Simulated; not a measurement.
# The energy per atom of Ca5Zn3 (I4/mcm)

Aim: the relaxed structure and energy per atom of Ca5Zn3 (I4/mcm), a reference for formation energies.

Calculated with an electronic-structure code; plane-wave PAW DFT, r2SCAN; relaxation of a reference phase for chemical potentials; PAW set soft_1.

## Step 1: The structure

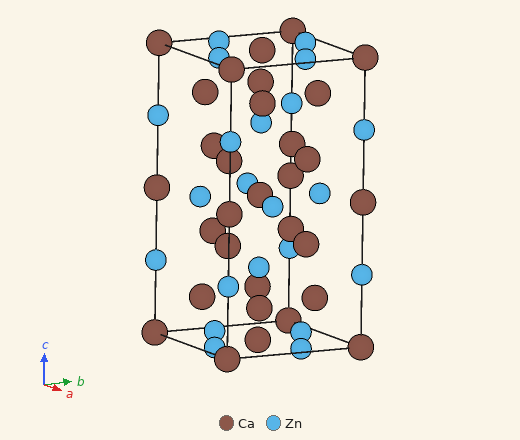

The starting structure, seen slightly off an axis (calcium brown, zinc blue). This picture shows the conventional cell, with its axes. Some periodic images of atoms are drawn too.

## Step 2: Reference phase

Lattice and positions are set free, within the symmetry that the program keeps.

r2scan/input.yaml

```yaml
crystal:
  lattice:
    - [-3.9310869, 3.9310869, 7.6323701]
    - [3.9310869, -3.9310869, 7.6323701]
    - [3.9310869, 3.9310869, -7.6323701]
  atoms:
    - { symbol: Ca, position: [0.0, 0.0, 0.0] }
    - { symbol: Ca, position: [0.5, 0.5, 0.0] }
    - { symbol: Ca, position: [0.8178659, 0.3178659, 0.84239214] }
    - { symbol: Ca, position: [0.3178659, 0.47547376, 0.5] }
    - { symbol: Ca, position: [0.97547376, 0.8178659, 0.5] }
    - { symbol: Ca, position: [0.6821341, 0.52452624, 0.5] }
    - { symbol: Ca, position: [0.02452624, 0.1821341, 0.5] }
    - { symbol: Ca, position: [0.52452624, 0.02452624, 0.84239214] }
    - { symbol: Ca, position: [0.1821341, 0.6821341, 0.15760786] }
    - { symbol: Ca, position: [0.47547376, 0.97547376, 0.15760786] }
    - { symbol: Zn, position: [0.25, 0.25, 0.0] }
    - { symbol: Zn, position: [0.75, 0.75, 0.0] }
    - { symbol: Zn, position: [0.88527279, 0.38527279, 0.27054558] }
    - { symbol: Zn, position: [0.38527279, 0.11472721, 0.5] }
    - { symbol: Zn, position: [0.61472721, 0.88527279, 0.5] }
    - { symbol: Zn, position: [0.11472721, 0.61472721, 0.72945442] }
basis:
  ecutwfc: 500
  xc_grid: 2
hamiltonian:
  xc: r2scan
  pseudopotentials: { kind: paw, paw: { folder: soft_1 } }
kpoints:
  mp_grid: { grid: [7, 7, 7] }
scf:
  occupations: { method: fermi_dirac, width: 0.05 }
  max_iter: 150
output:
  forces: true
  stress: true
relax:
  f_tol: 0.01
  max_steps: 60
  cell: {}
checkpoint:
  write: "../r2scan.run"
  compress: false
  write_wavefunctions: false
  write_every: 100000
```

Run with:

```sh
dft run input.yaml --threads 4 --pin off --max-ram 6594MiB --backend cpu --events-out ev --progress --plain --runs-dir out
```

Numbers of over 12 decimals in the logs are rounded to 6 here.

What it wrote:

```text
[... repeated set-up lines and file paths are left out, and long positions are rounded to six places ...]
Engine: dft, x86_64-unknown-linux-gnu
Pseudopotentials: kind: paw
Pseudopotential: Ca, paw, valence charge 10, recommended cutoff 500 eV (meta_gga), soft_1/Ca.paw
Pseudopotential: Zn, paw, valence charge 12, recommended cutoff 500 eV (meta_gga), soft_1/Zn.paw
Functional definition: r2SCAN
  parameter k0 = 0.174
  parameter k1 = 0.065
  parameter a1 = 4.9479
  exchange = r2scan_x(k0 = k0, k1 = k1, a1 = a1)
  correlation = r2scan_c
Crystal: 16 atoms, lattice volume = 471.786 Å³
Basis set: ecut = 500 eV, 12031 PW (Γ), exchange–correlation on 144×144×144 points (8 copies of the dense FFT grid, shifted against one another)
Bands: 104, of which v1, the nominal top of the filled ones, is band 86 counted from 1 (85 counted from 0)
Symmetry: 16 space group operations
Space group: I4/mcm (ITA 140), of the structure as read, at distance tolerance 7.8e-5 Å
k-points: 40 of 343
Non-local potential: Ca, projectors of the file, l = 0: 3, l = 1: 2, l = 2: 2
Non-local potential: Zn, projectors of the file, l = 0: 2, l = 1: 2, l = 2: 3, l = 3: 1
PAW form: soft (Blöchl's): semilocal exchange-correlation on the pseudo side does not see the compensation charge
PAW frozen core: Ca, regenerated for the run's functional (the file was generated under x = pbe(κ = 0.804, μ = 0.219515), c = pbe(β = 0.066725))
PAW frozen core: Zn, regenerated for the run's functional (the file was generated under x = pbe(κ = 0.804, μ = 0.219515), c = pbe(β = 0.066725))
PAW one-centre angular grid: Ca, 302 points (default); XC on 160 Gauss nodes
PAW one-centre angular grid: Zn, 590 points (default); XC on 160 Gauss nodes
Initial density: superposition of atomic densities (chi_scale 0.1, normalization cell, long waves kept (reshape's long-wave potential 0.06 eV rms))
Initial wavefunctions: pseudopotential atomic-orbital guess
Functional: x = r2scan, c = r2scan; τ floored in thin density (d = 2e-4 eV/Å³)
SCF iter   1: F=—  HF=-38179.133238 eV  |F-HF|=—  |Δ(HF+E_count)|=         —  Δρ=7.28e-2  dr2=2.70e1  dr2_τ=1.14e-1  ethr=3.10e-3  ⟨swp⟩=12.6  Hψ=22388  notcnv=0  defer=3
preconditioner: auto → Kerker (q_TF=auto, 2.306 Å⁻¹)  [metal: Δε(μ)=0.004 eV  Ē_g=4.446 eV  σ=0.050 eV  W_gap=0.02  n_scr=104 (ndim 8)  ℏωp=16.4 eV  f_vac=0.000  D(μ)=15.24/eV (n_scr^D=112)]
SCF iter   2: F=—  HF=-38174.802401 eV  |F-HF|=—  |Δ(HF+E_count)|=    4.33e0  Δρ=2.92e-2  dr2=2.31e0  dr2_τ=6.46e-2  ethr=3.10e-3  ⟨swp⟩=3.0  Hψ=9817  notcnv=0  defer=12
SCF iter   3: F=—  HF=-38173.855693 eV  |F-HF|=—  |Δ(HF+E_count)|=   9.47e-1  Δρ=1.15e-2  dr2=1.34e0  dr2_τ=1.36e-2  ethr=1.35e-3  ⟨swp⟩=2.1  Hψ=7299  notcnv=0  defer=65
SCF iter   4: F=—  HF=-38173.840746 eV  |F-HF|=—  |Δ(HF+E_count)|=   1.49e-2  Δρ=6.83e-3  dr2=1.96e-1  dr2_τ=2.18e-3  ethr=7.81e-4  ⟨swp⟩=3.0  Hψ=7661  notcnv=0  defer=79
SCF iter   5: F=—  HF=-38173.910932 eV  |F-HF|=—  |Δ(HF+E_count)|=   7.02e-2  Δρ=2.55e-3  dr2=1.47e-2  dr2_τ=4.88e-4  ethr=1.14e-4  ⟨swp⟩=3.0  Hψ=6979  notcnv=0  defer=79
SCF iter   6: F=—  HF=-38173.912414 eV  |F-HF|=—  |Δ(HF+E_count)|=   1.48e-3  Δρ=1.14e-3  dr2=4.86e-3  dr2_τ=5.51e-5  ethr=8.52e-6  ⟨swp⟩=2.0  Hψ=6115  notcnv=0  defer=79
SCF iter   7: F=—  HF=-38173.911430 eV  |F-HF|=—  |Δ(HF+E_count)|=   9.84e-4  Δρ=3.03e-4  dr2=9.40e-4  dr2_τ=1.02e-5  ethr=2.83e-6  ⟨swp⟩=2.0  Hψ=5531  notcnv=0  defer=79
SCF iter   8: F=—  HF=-38173.911728 eV  |F-HF|=—  |Δ(HF+E_count)|=   2.98e-4  Δρ=1.39e-4  dr2=9.48e-5  dr2_τ=1.35e-6  ethr=5.46e-7  ⟨swp⟩=3.0  Hψ=7916  notcnv=0  defer=79
SCF iter   9: F=—  HF=-38173.911540 eV  |F-HF|=—  |Δ(HF+E_count)|=   1.88e-4  Δρ=4.67e-5  dr2=1.02e-5  dr2_τ=1.01e-7  ethr=5.51e-8  ⟨swp⟩=2.0  Hψ=5938  notcnv=0  defer=79
SCF iter  10: F=—  HF=-38173.911538 eV  |F-HF|=—  |Δ(HF+E_count)|=   1.90e-6  Δρ=1.32e-5  dr2=7.90e-7  dr2_τ=1.13e-8  ethr=5.93e-9  ⟨swp⟩=2.0  Hψ=5374  notcnv=0  defer=79
SCF iter  11: F=-38173.911538 eV  HF=-38173.911538 eV  |F-HF|=1.70e-8  |Δ(HF+E_count)|=   5.76e-8  Δρ=2.78e-6  dr2=5.07e-8  dr2_τ=2.81e-9  ethr=5.81e-11  ⟨swp⟩=3.0  Hψ=16960  notcnv=0
SCF 1 converged in 11 iterations: F = -38173.911538 eV  dr2 = 5.07e-8
  greatest PAW one-centre occupation: 0.995 electrons in one spin orbital (limit 2), on the Ca atom at site 1 (counted from 0), in its partial waves of l = 0
relax step   1: F+E_penalty+E_count = -38173.91153816 eV  Δ(F+E_penalty+E_count) = +0.000e0 eV  max|allowed force component| = 1.862e-2 eV/Å  Δτ_max = 0.0000 Å  P = -0.106 GPa  Ω = 471.786 Å³  (11 SCF iters, dr2 threshold 1.00e-7 eV, accepted)
[... the SCF cycles and remarks between the steps are left out from here to the last step ...]
relax step   2: F+E_penalty+E_count = -38173.91287762 eV  Δ(F+E_penalty+E_count) = -1.339e-3 eV  max|allowed force component| = 1.687e-2 eV/Å  Δτ_max = 0.0043 Å  P = -0.022 GPa  Ω = 470.577 Å³  energy of the carried Pulay correction = +1.913e-4 eV  (8 SCF iters, dr2 threshold 4.69e-8 eV, accepted)
relax step   3: F+E_penalty+E_count = -38173.91369888 eV  Δ(F+E_penalty+E_count) = -8.213e-4 eV  max|allowed force component| = 2.702e-3 eV/Å  Δτ_max = 0.0052 Å  P = +0.025 GPa  Ω = 470.006 Å³  energy of the carried Pulay correction = +2.819e-4 eV  (9 SCF iters, dr2 threshold 1.78e-8 eV, accepted)
relax step   4: F+E_penalty+E_count = -38173.91304847 eV  Δ(F+E_penalty+E_count) = +6.504e-4 eV  max|allowed force component| = 1.045e-2 eV/Å  Δτ_max = 0.0021 Å  P = -0.099 GPa  Ω = 472.160 Å³  energy of the carried Pulay correction = -5.920e-5 eV  (9 SCF iters, dr2 threshold 1.19e-8 eV, rejected (line search))
relax step   5: F+E_penalty+E_count = -38173.91417341 eV  Δ(F+E_penalty+E_count) = -4.745e-4 eV  max|allowed force component| = 5.083e-4 eV/Å  Δτ_max = 0.0020 Å  P = +0.009 GPa  Ω = 470.348 Å³  energy of the carried Pulay correction = +2.277e-4 eV  (11 SCF iters, accepted)
relax step   6: F+E_penalty+E_count = -38173.91423521 eV  Δ(F+E_penalty+E_count) = -6.179e-5 eV  max|allowed force component| = 3.499e-4 eV/Å  Δτ_max = 0.0016 Å  P = -0.001 GPa  Ω = 470.574 Å³  energy of the carried Pulay correction = +1.918e-4 eV  (10 SCF iters, accepted)
Initial wavefunctions: pseudopotential atomic-orbital guess (no wavefunctions were taken with the density)
iter 1 solved again at ethr=7.71e-7 eV; its pass at ethr=3.10e-3 eV (dr2=1.33e-3 eV) is discarded
SCF iter   1: F=—  HF=-38173.914199 eV  |F-HF|=—  |Δ(HF+E_count)|=         —  Δρ=2.88e-5  dr2=1.62e-7  dr2_τ=3.74e-7  ethr=7.71e-7  ⟨swp⟩=3.0  Hψ=31708  notcnv=0
eigensolver tolerance schedule: the retry pair's looser diagonalisation over-reported the residual by 8173.59 of it (diagonalisation noise at an unbounded share of the residual, at the tolerance the schedule requests for it); [...]
SCF iter   2: F=—  HF=-38173.914050 eV  |F-HF|=—  |Δ(HF+E_count)|=   1.49e-4  Δρ=1.50e-5  dr2=6.11e-8  dr2_τ=2.24e-7  ethr=9.44e-11  ⟨swp⟩=3.0  Hψ=8158  notcnv=0
SCF iter   3: F=—  HF=-38173.914063 eV  |F-HF|=—  |Δ(HF+E_count)|=   1.28e-5  Δρ=2.89e-6  dr2=1.53e-8  dr2_τ=1.74e-9  ethr=3.55e-11  ⟨swp⟩=2.0  Hψ=7332  notcnv=0
SCF iter   4: F=—  HF=-38173.914063 eV  |F-HF|=—  |Δ(HF+E_count)|=   4.52e-8  Δρ=3.38e-7  dr2=5.06e-10  dr2_τ=1.53e-10  ethr=8.90e-12  ⟨swp⟩=2.0  Hψ=5609  notcnv=0
SCF iter   5: F=-38173.914063 eV  HF=-38173.914063 eV  |F-HF|=1.53e-10  |Δ(HF+E_count)|=   2.09e-9  Δρ=1.94e-7  dr2=1.49e-10  dr2_τ=1.03e-11  ethr=1.00e-12  ⟨swp⟩=4.0  Hψ=11997  notcnv=0
SCF 7 converged in 5 iterations: F = -38173.914063 eV  dr2 = 1.49e-10
relax step   7: F+E_penalty+E_count = -38173.91406297 eV  Δ(F+E_penalty+E_count) = +1.722e-4 eV  max|allowed force component| = 3.526e-4 eV/Å  Δτ_max = 0.0000 Å  P = -0.001 GPa  Ω = 470.574 Å³  stress off target by 2.44e-3 GPa  SCF on the basis re-selected at this cell (its energy is not comparable with the rows above)  (5 SCF iters)
basis re-selected at this cell: Δ(F+E_penalty+E_count) = +1.722e-4 eV, ΔP = -0.000 GPa vs the last step (what re-selecting the basis moved, of the pressure what is left beyond the Pulay correction that the steps carried, after the strain that the cell walked [...]
SCF converged after 5 iterations
Free energy (F): -38173.914063 eV
Harris-Foulkes:  -38173.914063 eV  (|F-HF|=1.53e-10)
Internal energy: -38173.792082 eV  (E = F + TS)
E sigma→0 (E₀):  -38173.853072 eV
Entropy (-TS):   -0.121981 eV (-7.624 meV/atom)
Fermi energy:    6.550899 eV
--- Per-component energies (eV) ---
  E_band       = -1665.927069
  E_kinetic    = 3397.887681
  E_local      = -21174.821179  (includes V_loc(G=0)·N_el)
  E_nonlocal   = 5822.715045
  E_hartree    = 7765.532262
  E_xc         = -1671.525944
  E_vxc        = -2084.151744  (∫ρ·V_xc dr)
  E_paw        = -20189.672107  (= ΣΔE_a)
  E_vpaw       = -3284.299010  (= ΣTr[D̂ρ^β])
  E_aug_tail   = 0.000394  (compensation charges beyond the density's cutoff)
  E_vtau       = 125.677321  (kinetic-family band-sum trace: ∫τ·v_τ [+ j·A + Jᵃ·Aᵃ] dr)
  E_ewald      = -12120.605877
  E_core_change = -3.302356  (= ΣΔE_core)
  E_smearing   = -0.121981  (= −TS)
  E_closure    = -0.000000  (closes the sum)
  Σ components = -38173.914063   (vs F -38173.914063, Δ=0.00e0)
--- Forces (eV/Å), atoms counted from 1 ---
  atom   1  Ca    -0.00000000    -0.00000000     0.00000000
  atom   2  Ca    -0.00000000    -0.00000000     0.00000000
  atom   3  Ca    -0.00035263    -0.00035263     0.00024000
  atom   4  Ca     0.00035263    -0.00035263     0.00024000
  atom   5  Ca    -0.00035263     0.00035263     0.00024000
  atom   6  Ca    -0.00035263     0.00035263    -0.00024000
  atom   7  Ca     0.00035263    -0.00035263    -0.00024000
  atom   8  Ca    -0.00035263    -0.00035263    -0.00024000
  atom   9  Ca     0.00035263     0.00035263    -0.00024000
  atom  10  Ca     0.00035263     0.00035263     0.00024000
  atom  11  Zn    -0.00000000     0.00000000     0.00000000
  atom  12  Zn     0.00000000     0.00000000    -0.00000000
  atom  13  Zn     0.00016917     0.00016917    -0.00000000
  atom  14  Zn    -0.00016917     0.00016917     0.00000000
  atom  15  Zn     0.00016917    -0.00016917    -0.00000000
  atom  16  Zn    -0.00016917    -0.00016917     0.00000000
  max |Σ_I F_I| component: 1.41e-18 eV/Å
--- Stress (GPa, compression-positive) ---
       -0.002439      -0.000000      -0.000000
       -0.000000      -0.002439       0.000000
       -0.000000       0.000000       0.001760
  P = ⅓ Tr σ = -0.0010 GPa (-0.010 kbar)
--- Relaxed structure (6 steps of the walk, 5 accepted, 1 SCFs on fresh bases) ---
  F+E_penalty+E_count = -38173.91406297 eV   max|allowed force component| = 3.526e-4 eV/Å   (the final SCF, on the basis selected at the relaxed cell)
  cell:  # Å, volume = 470.5741 Å³
    - [-3.910093, 3.910093, 7.694739]
    - [3.910093, -3.910093, 7.694739]
    - [3.910093, 3.910093, -7.694739]
  atoms:
    - { symbol: Ca, position: [0, 0, 0] }
    - { symbol: Ca, position: [0.500000, 0.500000, 0] }
    - { symbol: Ca, position: [0.818927, 0.318927, 0.844136] }
    - { symbol: Ca, position: [0.318927, 0.474791, 0.5] }
    - { symbol: Ca, position: [0.974791, 0.818927, 0.5] }
    - { symbol: Ca, position: [0.681073, 0.525209, 0.5] }
    - { symbol: Ca, position: [0.025209, 0.181073, 0.5] }
    - { symbol: Ca, position: [0.525209, 0.025209, 0.844136] }
    - { symbol: Ca, position: [0.181073, 0.681073, 0.155864] }
    - { symbol: Ca, position: [0.474791, 0.974791, 0.155864] }
    - { symbol: Zn, position: [0.250000, 0.250000, 0] }
    - { symbol: Zn, position: [0.750000, 0.750000, 0] }
    - { symbol: Zn, position: [0.886050, 0.386050, 0.272100] }
    - { symbol: Zn, position: [0.386050, 0.113950, 0.500000] }
    - { symbol: Zn, position: [0.613950, 0.886050, 0.500000] }
    - { symbol: Zn, position: [0.113950, 0.613950, 0.727900] }
```

Elapsed: 5.3 min, on 4 threads of Intel Xeon Platinum 8375C at 2.90GHz (Ice Lake), shared host; peak memory 3.2 GiB.

Relaxation path:

| step | energy less that of the first step (eV) | largest force component (eV/Å) | pressure (GPa) | volume (Å³) |
| --- | --- | --- | --- | --- |
| 1 | 0.0000 | 0.0186 | -0.11 | 471.79 |
| 2 | -0.0013 | 0.0169 | -0.02 | 470.58 |
| 3 | -0.0022 | 0.0027 | 0.02 | 470.01 |
| 4 | -0.0015 | 0.0105 | -0.10 | 472.16 |
| 5 | -0.0026 | 0.0005 | 0.01 | 470.35 |
| 6 | -0.0027 | 0.0003 | 0.00 | 470.57 |
| 7* | -0.0025 | 0.0004 | 0.00 | 470.57 |

Relaxation steps marked * repeat the geometry before them on a plane-wave basis chosen anew for their cell, so energy and pressure can jump there. Relaxation step 4 was tried and not accepted.

Forces are held to the 16 operations that the run works with; a distortion that breaks them can't arise in this run.

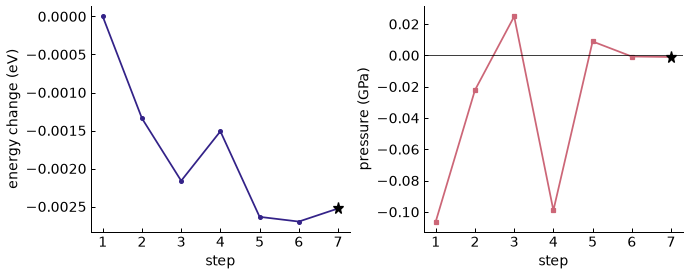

Energy and pressure along the relaxation. Stars mark steps on a basis chosen anew.

```
conventional cell, symmetrised  before   after  change
                         a (Å)   7.862   7.820  -0.5 %
                         b (Å)   7.862   7.820  -0.5 %
                         c (Å)  15.265  15.389  +0.8 %
              volume (Å³/atom)   29.49   29.41  -0.3 %
```

The atoms that moved most (Å, as changes of fractional coordinates times the final cell):

```csv
atom,dx,dy,dz,length
Ca3,0.007,0.007,0.003,0.010
Ca4,-0.007,0.007,0.003,0.010
Ca8,0.007,0.007,-0.003,0.010
Ca7,-0.007,0.007,-0.003,0.010
Ca10,-0.007,-0.007,0.003,0.010
Ca5,0.007,-0.007,0.003,0.010
Ca9,-0.007,-0.007,-0.003,0.010
Ca6,0.007,-0.007,-0.003,0.010
```

The relaxed structure:

```xyz
16
Lattice="-3.9101 3.9101 7.6947 3.9101 -3.9101 7.6947 3.9101 3.9101 -7.6947" Properties=species:S:1:pos:R:3 pbc="T T T"
Ca    0.0000    0.0000    0.0000
Ca    0.0000    0.0000    7.6947
Ca    1.3456    5.2557    2.2601
Ca    2.5645    1.3456    2.2601
Ca    1.3456    2.5645    9.9548
Ca    1.3456    2.5645    5.4347
Ca    2.5645    1.3456   -2.2601
Ca    1.3456    5.2557   -2.2601
Ca    2.5645   -1.3456    5.4347
Ca    2.5645   -1.3456    9.9548
Zn    0.0000    0.0000    3.8474
Zn    0.0000    0.0000   11.5421
Zn   -0.8911    3.0190    7.6947
Zn    0.8911    3.0190    0.0000
Zn    3.0190    0.8911    7.6947
Zn    4.8012    0.8911    0.0000
```

This step gave:

- energy per atom on the program's zero: -2385.8658 eV

## Step 3: Outcome

```yaml
formation_energy_from_ca_fcc_and_zn_hcp: -0.193 eV/atom
volume_per_atom_start_and_end: 29.49 and 29.41 Å³
cell_vectors_at_the_end_lengths: 9.476, 9.476, 9.476 Å
```

The cell shrank by 0.3 % in volume. First to last step the energy falls by 0.003 eV, across changes of basis; the largest move, 0.010 Å, is that of Ca3 and 7 other atoms alike. The energy per atom is on the program's own zero and has a meaning only in differences between runs alike.

[Logs are printed without paths, hosts, clocks, repeated set-up lines and the standing remarks that a program may print on its own settings, such as how far it seeks lower states.]

[Elemental Th, Pa, Ac and Ra were run at their measured lattice, without relaxation.]

[Hosts, paths, dates, database ids (printed as entryN), source tags and the programs' standing remarks are cut or masked in the printed files.]
